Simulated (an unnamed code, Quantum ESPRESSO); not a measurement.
## TbMg (Pm-3m): faulty phonon inputs

Wanted: the program's answer to mistakes in the inputs for TbMg (Pm-3m).

Method: DFT PBEsol, scalar-relativistic, plane waves, PseudoDojo norm-conserving, 4f in core pseudopotentials, in Quantum ESPRESSO 7.5.

## (1) The starting structure

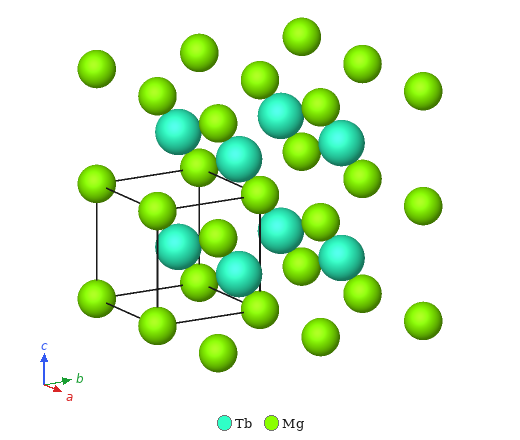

The starting structure, seen from a free direction (terbium teal, magnesium green). 2×2×2 cells are drawn. Some periodic images of atoms are drawn too.

## (2) Ground state

Perturbation theory inherits every error of the wavefunctions, so the threshold is set near the limit of the arithmetic. Occupations are smeared.

The input, scf.in:

```
&CONTROL
  calculation = 'scf'
  prefix      = 'x'
  outdir      = './tmp'
  pseudo_dir  = './pseudo'
  tprnfor     = .true.
  tstress     = .true.
/
&SYSTEM
  ibrav       = 0
  nat         = 2
  ntyp        = 2
  ecutwfc     = 76.0
  input_dft   = 'pbesol'
  occupations = 'smearing'
  smearing    = 'mv'
  degauss     = 0.02
/
&ELECTRONS
  conv_thr         = 1.0d-12
  mixing_beta      = 0.7
  electron_maxstep = 100
/
ATOMIC_SPECIES
 Tb    158.9254  Tb.upf
 Mg     24.3050  Mg.upf
CELL_PARAMETERS angstrom
     3.735012426    0.000000000    0.000000000
     0.000000000    3.735012426    0.000000000
     0.000000000    0.000000000    3.735012426
ATOMIC_POSITIONS crystal
 Tb     0.500000000   0.500000000   0.500000000
 Mg     0.000000000   0.000000000   0.000000000
K_POINTS automatic
 8 8 8 0 0 0
```

The run is started by

```console
OMP_NUM_THREADS=1 mpirun -n 4 pw.x -nk 4 -in scf.in > scf.out
```

What it wrote:

```text
[banners, grids, parts of the stress and lines that vanish by symmetry left out]
Program PWSCF v.7.5
     IMPORTANT: XC functional enforced from input :
     Exchange-correlation= PBESOL
                           (   1   4  10   8   0   0   0)
[...]
kinetic-energy cutoff     =      76.0000  Ry
     charge density cutoff     =     304.0000  Ry
     scf convergence threshold =      1.0E-12
[...]
Exchange-correlation= PBESOL
                           (   1   4  10   8   0   0   0)
[...]
48 Sym. Ops., with inversion, found
[...]
number of k points=    35  Marzari-Vanderbilt smearing, width (Ry)=  0.0200
[...]
End of self-consistent calculation
[...]
the Fermi energy is     8.7097 ev
!    total energy              =    -203.72761195 Ry
[...]
convergence has been achieved in   9 iterations
[...]
atom    1 type  1   force =     0.00000000    0.00000000    0.00000000
     atom    2 type  2   force =     0.00000000    0.00000000    0.00000000
     Total force =     0.000000     Total SCF correction =     0.000000
[...]
total   stress  (Ry/bohr**3)                   (kbar)     P=       -1.58
[...]
XML data file, charge density, pseudopotentials, collected wavefunctions

   JOB DONE.
```

Wall time 8 s (4 MPI ranks of Arm Neoverse V1, shared host); 32 s of CPU time.

This step gave:

- volume per atom: 26.05 Å³
- pressure: -0.158 GPa
- gap on the k-mesh: 0 eV

The cell stands at -0.16 GPa, close enough for phonons.

## (3) Zone-centre response

At q = 0 one unit cell holds all displacements; symmetry groups them into irreducible representations that are solved one by one. With smeared occupations no response to a homogeneous field can be asked.

The input, ph.in:

```
phonons
&INPUTPH
  prefix       = 'x'
  outdir       = './tmp'
  fildyn       = 'g.dyn'
  tr2_ph       = 1.0d-18
  alpha_mix(1) = 0.4
  nmix_ph      = 8
/
0.000000000 0.000000000 0.000000000
```

The run is started by

```console
OMP_NUM_THREADS=1 mpirun -n 4 ph.x -nk 4 -in ph.in > ph.out
```

What it wrote:

```text
[banners, grids, parts of the stress and lines that vanish by symmetry left out]
[banner, memory and clock lines left out]
Program PHONON v.7.5

     ./tmp/x.save/

     IMPORTANT: XC functional enforced from input :
     Exchange-correlation= PBESOL
                           (   1   4  10   8   0   0   0)
     Any further DFT definition will be discarded
     Please, verify this is what you really want

     G-vector sticks info

     Reading collected, re-writing distributed wavefunctions in ./tmp/

     Number and degeneracy of irreps per q-point
       N         xq(1)         xq(2)         xq(3)   N irreps
       1   0.000000000   0.000000000   0.000000000       2
        3   3

     Calculation of q =    0.0000000   0.0000000   0.0000000

     phonons

     bravais-lattice index     =            0
     lattice parameter (alat)  =       7.0582  a.u.
     unit-cell volume          =     351.6193 (a.u.)^3
     number of atoms/cell      =            2
     number of atomic types    =            2
     kinetic-energy cut-off    =      76.0000  Ry
     charge density cut-off    =     304.0000  Ry
     convergence threshold     =      1.0E-18
     beta                      =       0.4000
     number of iterations used =            8
     Exchange-correlation= PBESOL
                           (   1   4  10   8   0   0   0)

     celldm(1)=    7.05815  celldm(2)=    0.00000  celldm(3)=    0.00000
     celldm(4)=    0.00000  celldm(5)=    0.00000  celldm(6)=    0.00000

     crystal axes: (cart. coord. in units of alat)
               a(1) = (  1.0000  0.0000  0.0000 )
               a(2) = (  0.0000  1.0000  0.0000 )
               a(3) = (  0.0000  0.0000  1.0000 )

     reciprocal axes: (cart. coord. in units 2 pi/alat)
               b(1) = (  1.0000  0.0000  0.0000 )
               b(2) = (  0.0000  1.0000  0.0000 )
               b(3) = (  0.0000  0.0000  1.0000 )

     Atoms inside the unit cell:

     Cartesian axes

     site n.  atom      mass           positions (alat units)
        1  Tb    158.9254   tau(    1) = (    0.50000    0.50000    0.50000  )
        2  Mg     24.3050   tau(    2) = (    0.00000    0.00000    0.00000  )

     Computing dynamical matrix for
                    q = (   0.0000000   0.0000000   0.0000000 )

     49 Sym.Ops. (with q -> -q+G )

     G cutoff =  383.6151  (  31439 G-vectors)     FFT grid: ( 40, 40, 40)

     number of k points=    35  Marzari-Vanderbilt smearing, width (Ry)=  0.0200
                       cart. coord. in units 2pi/alat
        k(    1) = (   0.0000000   0.0000000   0.0000000), wk =   0.0039062
        k(    2) = (   0.0000000   0.0000000   0.1250000), wk =   0.0234375
        k(    3) = (   0.0000000   0.0000000   0.2500000), wk =   0.0234375
        [... further k-points left out ...]

     PseudoPot. # 1 for Tb read from file:
     ./pseudo/Tb.upf
     Pseudo is Norm-conserving + core correction, Zval = 11.0
     Using radial grid of 1792 points,  7 beta functions with:
                l(1) =   0
                l(2) =   0
                l(3) =   1
                l(4) =   1
                l(5) =   2
                l(6) =   2
                l(7) =   3

     PseudoPot. # 2 for Mg read from file:
     ./pseudo/Mg.upf
     Pseudo is Norm-conserving, Zval = 10.0
     Using radial grid of 1510 points,  4 beta functions with:
                l(1) =   0
                l(2) =   0
                l(3) =   1
                l(4) =   1

     Mode symmetry, O_h (m-3m)  point group:

     Atomic displacements:
     There are    2 irreducible representations

     Representation     1      3 modes -  To be done

     Representation     2      3 modes -  To be done

     Alpha used in Ewald sum =   2.8000

     Representation #   1 modes #   1   2   3

     Self-consistent Calculation
      thresh= 1.000E-02 alpha_mix =  0.400 |ddv_scf|^2 =  2.369E-06
      thresh= 1.539E-04 alpha_mix =  0.400 |ddv_scf|^2 =  2.405E-07
      thresh= 4.904E-05 alpha_mix =  0.400 |ddv_scf|^2 =  1.457E-08
      thresh= 1.207E-05 alpha_mix =  0.400 |ddv_scf|^2 =  4.047E-10
      thresh= 2.012E-06 alpha_mix =  0.400 |ddv_scf|^2 =  1.103E-11
      thresh= 3.321E-07 alpha_mix =  0.400 |ddv_scf|^2 =  1.029E-12
      thresh= 1.015E-07 alpha_mix =  0.400 |ddv_scf|^2 =  3.931E-15
      thresh= 6.270E-09 alpha_mix =  0.400 |ddv_scf|^2 =  1.832E-17
      thresh= 4.280E-10 alpha_mix =  0.400 |ddv_scf|^2 =  1.371E-18
      thresh= 1.171E-10 alpha_mix =  0.400 |ddv_scf|^2 =  4.756E-21

     End of self-consistent calculation

     Convergence has been achieved

     Representation #   2 modes #   4   5   6

     Self-consistent Calculation
      thresh= 1.000E-02 alpha_mix =  0.400 |ddv_scf|^2 =  8.486E-07
      thresh= 9.212E-05 alpha_mix =  0.400 |ddv_scf|^2 =  3.235E-08
      thresh= 1.799E-05 alpha_mix =  0.400 |ddv_scf|^2 =  1.478E-09
      thresh= 3.844E-06 alpha_mix =  0.400 |ddv_scf|^2 =  1.982E-11
      thresh= 4.452E-07 alpha_mix =  0.400 |ddv_scf|^2 =  6.040E-13
      thresh= 7.771E-08 alpha_mix =  0.400 |ddv_scf|^2 =  1.127E-13
      thresh= 3.356E-08 alpha_mix =  0.400 |ddv_scf|^2 =  1.562E-15
      thresh= 3.952E-09 alpha_mix =  0.400 |ddv_scf|^2 =  1.035E-17
      thresh= 3.217E-10 alpha_mix =  0.400 |ddv_scf|^2 =  2.497E-18
      thresh= 1.580E-10 alpha_mix =  0.400 |ddv_scf|^2 =  6.018E-21

     End of self-consistent calculation

     Convergence has been achieved

     Number of q in the star =    1
     List of q in the star:
          1   0.000000000   0.000000000   0.000000000

     Diagonalizing the dynamical matrix

     q = (    0.000000000   0.000000000   0.000000000 )

 **************************************************************************
     freq (    1) =       0.573297 [THz] =      19.123118 [cm-1]
     freq (    2) =       0.573297 [THz] =      19.123118 [cm-1]
     freq (    3) =       0.573297 [THz] =      19.123118 [cm-1]
     freq (    4) =       6.887804 [THz] =     229.752423 [cm-1]
     freq (    5) =       6.887804 [THz] =     229.752423 [cm-1]
     freq (    6) =       6.887804 [THz] =     229.752423 [cm-1]
 **************************************************************************

     Mode symmetry, O_h (m-3m)  point group:

     freq (   1-   3) =         19.1  [cm-1]   --> T_1u G_15  G_4- I
     freq (   4-   6) =        229.8  [cm-1]   --> T_1u G_15  G_4- I
```

Elapsed: 1.9 min, on 4 MPI ranks.

Numbers from this step:

| Item | Value |
| --- | --- |
| largest acoustic frequency at the zone centre before the sum rule | 19.12 cm⁻¹ |
| highest optical zone-centre mode (no LO-TO term) | 229.8 cm⁻¹ |
| lowest optical zone-centre mode | 229.8 cm⁻¹ |

Optical modes; normalised displacements of the dynamical-matrix file. Modes at Γ, with each element's share of the kinetic energy:

| mode | frequency (cm⁻¹) | symmetry | Tb % | Mg % |
| --- | --- | --- | --- | --- |
| 1 | 229.8 | T1u | 12 | 88 |
| 2 | 229.8 | T1u | 12 | 88 |
| 3 | 229.8 | T1u | 12 | 88 |

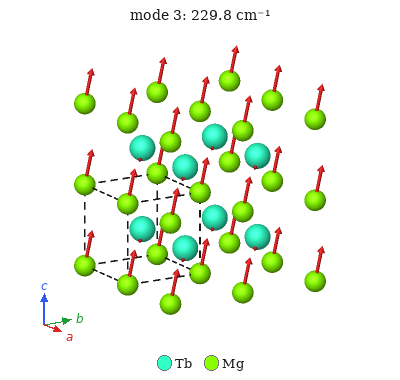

Displacement patterns of mode 3 at Γ; arrows are exaggerated. 2×2×2 cells are drawn. Some periodic images of atoms are drawn too.

The acoustic modes at Γ come out as far as 19.1 cm⁻¹ from zero, where they should vanish, a sizeable error of basis and grid or of the response kernel of this functional.

## (4) Ground state: a cutoff far too low

scf.in: that of step 2 with these lines changed.

```diff
@@ -12,3 +12,3 @@
   ntyp        = 2
-  ecutwfc     = 76.0
+  ecutwfc     = 10.0
   input_dft   = 'pbesol'
@@ -19,5 +19,5 @@
 &ELECTRONS
-  conv_thr         = 1.0d-12
+  conv_thr         = 1.0d-10
   mixing_beta      = 0.7
-  electron_maxstep = 100
+  electron_maxstep = 60
 /
```

The run is started by

```console
OMP_NUM_THREADS=1 mpirun -n 4 pw.x -nk 4 -in scf.in > scf.out
```

What it wrote:

```text
[banners, grids, parts of the stress and lines that vanish by symmetry left out]
[banner, memory and clock lines left out]
Program PWSCF v.7.5

[...]
Exchange-correlation= PBESOL
                           (   1   4  10   8   0   0   0)
[...]
kinetic-energy cutoff     =      10.0000  Ry
     charge density cutoff     =      40.0000  Ry
     scf convergence threshold =      1.0E-10
[...]
Exchange-correlation= PBESOL
                           (   1   4  10   8   0   0   0)
[...]
48 Sym. Ops., with inversion, found
[...]
number of k points=    35  Marzari-Vanderbilt smearing, width (Ry)=  0.0200
[...]
End of self-consistent calculation
[...]
the Fermi energy is    10.8577 ev
!    total energy              =    -175.38220951 Ry
[...]
convergence has been achieved in   9 iterations
[...]
atom    1 type  1   force =     0.00000000    0.00000000    0.00000000
     atom    2 type  2   force =     0.00000000    0.00000000    0.00000000
     Total force =     0.000000     Total SCF correction =     0.000000
[...]
total   stress  (Ry/bohr**3)                   (kbar)     P=    -7508.20
[...]
XML data file, charge density, pseudopotentials, collected wavefunctions
```

Run time: 0.98 s. Hardware: 4 MPI ranks.

The program raised no error, yet the settings are not those of a careful run.

The fault: a cutoff far too low; the pressure is -750.8 GPa against -0.158 GPa in the sound run.

The basis can't describe the potentials; the cutoff belongs at or above the value recommended for the files.

## (5) Zone-centre response: a cutoff far too low

The response is run on the faulty ground state of the step before.

It starts from a fresh copy of the ground state of step 4.

The input, ph.in:

```
phonons
&INPUTPH
  prefix       = 'x'
  outdir       = './tmp'
  fildyn       = 'b.dyn'
  tr2_ph       = 1.0d-18
  alpha_mix(1) = 0.4
  nmix_ph      = 8
  niter_ph     = 50
/
0.000000000 0.000000000 0.000000000
```

The run is started by

```console
OMP_NUM_THREADS=1 mpirun -n 4 ph.x -nk 4 -in ph.in > ph.out
```

What it wrote:

```text
[banners, grids, parts of the stress and lines that vanish by symmetry left out]
[banner, memory and clock lines left out]
Program PHONON v.7.5

     ./tmp/x.save/

     IMPORTANT: XC functional enforced from input :
     Exchange-correlation= PBESOL
                           (   1   4  10   8   0   0   0)
     Any further DFT definition will be discarded
     Please, verify this is what you really want

     G-vector sticks info

     Check: negative core charge=   -0.000038
     Reading collected, re-writing distributed wavefunctions in ./tmp/

     Number and degeneracy of irreps per q-point
       N         xq(1)         xq(2)         xq(3)   N irreps
       1   0.000000000   0.000000000   0.000000000       2
        3   3

     Calculation of q =    0.0000000   0.0000000   0.0000000

     phonons

     bravais-lattice index     =            0
     lattice parameter (alat)  =       7.0582  a.u.
     unit-cell volume          =     351.6193 (a.u.)^3
     number of atoms/cell      =            2
     number of atomic types    =            2
     kinetic-energy cut-off    =      10.0000  Ry
     charge density cut-off    =      40.0000  Ry
     convergence threshold     =      1.0E-18
     beta                      =       0.4000
     number of iterations used =            8
     Exchange-correlation= PBESOL
                           (   1   4  10   8   0   0   0)

     celldm(1)=    7.05815  celldm(2)=    0.00000  celldm(3)=    0.00000
     celldm(4)=    0.00000  celldm(5)=    0.00000  celldm(6)=    0.00000

     crystal axes: (cart. coord. in units of alat)
               a(1) = (  1.0000  0.0000  0.0000 )
               a(2) = (  0.0000  1.0000  0.0000 )
               a(3) = (  0.0000  0.0000  1.0000 )

     reciprocal axes: (cart. coord. in units 2 pi/alat)
               b(1) = (  1.0000  0.0000  0.0000 )
               b(2) = (  0.0000  1.0000  0.0000 )
               b(3) = (  0.0000  0.0000  1.0000 )

     Atoms inside the unit cell:

     Cartesian axes

     site n.  atom      mass           positions (alat units)
        1  Tb    158.9254   tau(    1) = (    0.50000    0.50000    0.50000  )
        2  Mg     24.3050   tau(    2) = (    0.00000    0.00000    0.00000  )

     Computing dynamical matrix for
                    q = (   0.0000000   0.0000000   0.0000000 )

     49 Sym.Ops. (with q -> -q+G )

     G cutoff =   50.4757  (   1503 G-vectors)     FFT grid: ( 15, 15, 15)

     number of k points=    35  Marzari-Vanderbilt smearing, width (Ry)=  0.0200
                       cart. coord. in units 2pi/alat
        k(    1) = (   0.0000000   0.0000000   0.0000000), wk =   0.0039062
        k(    2) = (   0.0000000   0.0000000   0.1250000), wk =   0.0234375
        k(    3) = (   0.0000000   0.0000000   0.2500000), wk =   0.0234375
        [... further k-points left out ...]

     PseudoPot. # 1 for Tb read from file:
     ./pseudo/Tb.upf
     Pseudo is Norm-conserving + core correction, Zval = 11.0
     Using radial grid of 1792 points,  7 beta functions with:
                l(1) =   0
                l(2) =   0
                l(3) =   1
                l(4) =   1
                l(5) =   2
                l(6) =   2
                l(7) =   3

     PseudoPot. # 2 for Mg read from file:
     ./pseudo/Mg.upf
     Pseudo is Norm-conserving, Zval = 10.0
     Using radial grid of 1510 points,  4 beta functions with:
                l(1) =   0
                l(2) =   0
                l(3) =   1
                l(4) =   1

     Mode symmetry, O_h (m-3m)  point group:

     Atomic displacements:
     There are    2 irreducible representations

     Representation     1      3 modes -  To be done

     Representation     2      3 modes -  To be done

     Alpha used in Ewald sum =   0.4000

     Representation #   1 modes #   1   2   3

     Self-consistent Calculation
      thresh= 1.000E-02 alpha_mix =  0.400 |ddv_scf|^2 =  2.279E-05
      thresh= 4.774E-04 alpha_mix =  0.400 |ddv_scf|^2 =  1.797E-06
      thresh= 1.341E-04 alpha_mix =  0.400 |ddv_scf|^2 =  6.858E-08
      thresh= 2.619E-05 alpha_mix =  0.400 |ddv_scf|^2 =  1.444E-09
      thresh= 3.800E-06 alpha_mix =  0.400 |ddv_scf|^2 =  1.382E-11
      thresh= 3.717E-07 alpha_mix =  0.400 |ddv_scf|^2 =  3.487E-12
      thresh= 1.867E-07 alpha_mix =  0.400 |ddv_scf|^2 =  3.988E-15
      thresh= 6.315E-09 alpha_mix =  0.400 |ddv_scf|^2 =  2.631E-16
      thresh= 1.622E-09 alpha_mix =  0.400 |ddv_scf|^2 =  4.896E-19

     End of self-consistent calculation

     Convergence has been achieved

     Representation #   2 modes #   4   5   6

     Self-consistent Calculation
      thresh= 1.000E-02 alpha_mix =  0.400 |ddv_scf|^2 =  1.483E-05
      thresh= 3.851E-04 alpha_mix =  0.400 |ddv_scf|^2 =  6.807E-07
      thresh= 8.251E-05 alpha_mix =  0.400 |ddv_scf|^2 =  2.355E-08
      thresh= 1.535E-05 alpha_mix =  0.400 |ddv_scf|^2 =  6.946E-10
      thresh= 2.636E-06 alpha_mix =  0.400 |ddv_scf|^2 =  7.917E-12
      thresh= 2.814E-07 alpha_mix =  0.400 |ddv_scf|^2 =  1.553E-12
      thresh= 1.246E-07 alpha_mix =  0.400 |ddv_scf|^2 =  1.649E-14
      thresh= 1.284E-08 alpha_mix =  0.400 |ddv_scf|^2 =  8.246E-17
      thresh= 9.081E-10 alpha_mix =  0.400 |ddv_scf|^2 =  7.622E-18
      thresh= 2.761E-10 alpha_mix =  0.400 |ddv_scf|^2 =  2.592E-20

     End of self-consistent calculation

     Convergence has been achieved

     Number of q in the star =    1
     List of q in the star:
          1   0.000000000   0.000000000   0.000000000

     Diagonalizing the dynamical matrix

     q = (    0.000000000   0.000000000   0.000000000 )

 **************************************************************************
     freq (    1) =       0.623702 [THz] =      20.804461 [cm-1]
     freq (    2) =       0.623702 [THz] =      20.804461 [cm-1]
     freq (    3) =       0.623702 [THz] =      20.804461 [cm-1]
     freq (    4) =       4.889267 [THz] =     163.088382 [cm-1]
     freq (    5) =       4.889267 [THz] =     163.088382 [cm-1]
     freq (    6) =       4.889267 [THz] =     163.088382 [cm-1]
 **************************************************************************

     Mode symmetry, O_h (m-3m)  point group:

     freq (   1-   3) =         20.8  [cm-1]   --> T_1u G_15  G_4- I
     freq (   4-   6) =        163.1  [cm-1]   --> T_1u G_15  G_4- I
```

The job ended after 4.3 s (4 MPI ranks).

The run ended normally, but on settings that are not sound.

The fault: a cutoff far too low; the modes run from 21 to 163 cm⁻¹, where the sound run has 19 to 230 cm⁻¹.

The basis can't describe the potentials; the cutoff belongs at or above the value recommended for the files.

## (6) Linear response at Γ: electron-phonon sums without their files

It starts from a fresh copy of the ground state of step 2.

The input, ph.in:

```
phonons
&INPUTPH
  prefix          = 'x'
  outdir          = './tmp'
  fildyn          = 'b.dyn'
  tr2_ph          = 1.0d-18
  alpha_mix(1)    = 0.4
  nmix_ph         = 8
  electron_phonon = 'interpolated'
/
0.000000000 0.000000000 0.000000000
```

What it wrote:

```text
[banner, memory and clock lines left out]
Program PHONON v.7.5

     ./tmp/x.save/

     IMPORTANT: XC functional enforced from input :
     Exchange-correlation= PBESOL
                           (   1   4  10   8   0   0   0)
     Any further DFT definition will be discarded
     Please, verify this is what you really want

     G-vector sticks info

     Reading collected, re-writing distributed wavefunctions in ./tmp/

 %%%%%%%%%%%%%%%%%%%%%%%%%%%%%%%%%%%%%%%%%%%%%%%%%%%%%%%%%%%%%%%%%%%%%%%%%%%%%%
     Error in routine phq_readin (1):
     El-ph needs a DeltaVscf file
 %%%%%%%%%%%%%%%%%%%%%%%%%%%%%%%%%%%%%%%%%%%%%%%%%%%%%%%%%%%%%%%%%%%%%%%%%%%%%%

     stopping ...
[abort message of the MPI launcher left out]
[abort message of the MPI launcher left out]

```

It took 0.79 s on 4 MPI ranks.

The program refused the input: “Error in routine phq_readin (1)”.

The fault: electron-phonon sums without their files.

The sums need a metal and the stored change of the potential (fildvscf).

## (7) What came out

- A cutoff far too low (pw.x): ran to the end; the pressure is -750.8 GPa against -0.158 GPa in the sound run
- A cutoff far too low (ph.x): ran to the end; the modes run from 21 to 163 cm⁻¹, where the sound run has 19 to 230 cm⁻¹
- Electron-phonon sums without their files (ph.x): refused: Error in routine phq_readin (1)

What this shows: An error message ends the chain for electron-phonon sums without their files. It runs on without an error for a cutoff far too low; there the results, not the exit status, have to be read.

[Host names and launcher messages were left out of these logs when they were recorded.]

[Logs are printed without paths, hosts, clocks, repeated set-up lines and the standing remarks that a program may print on its own settings, such as how far it seeks lower states.]

[Hosts, paths, dates, database ids (printed as entryN), source tags and the programs' standing remarks are cut or masked in the printed files.]
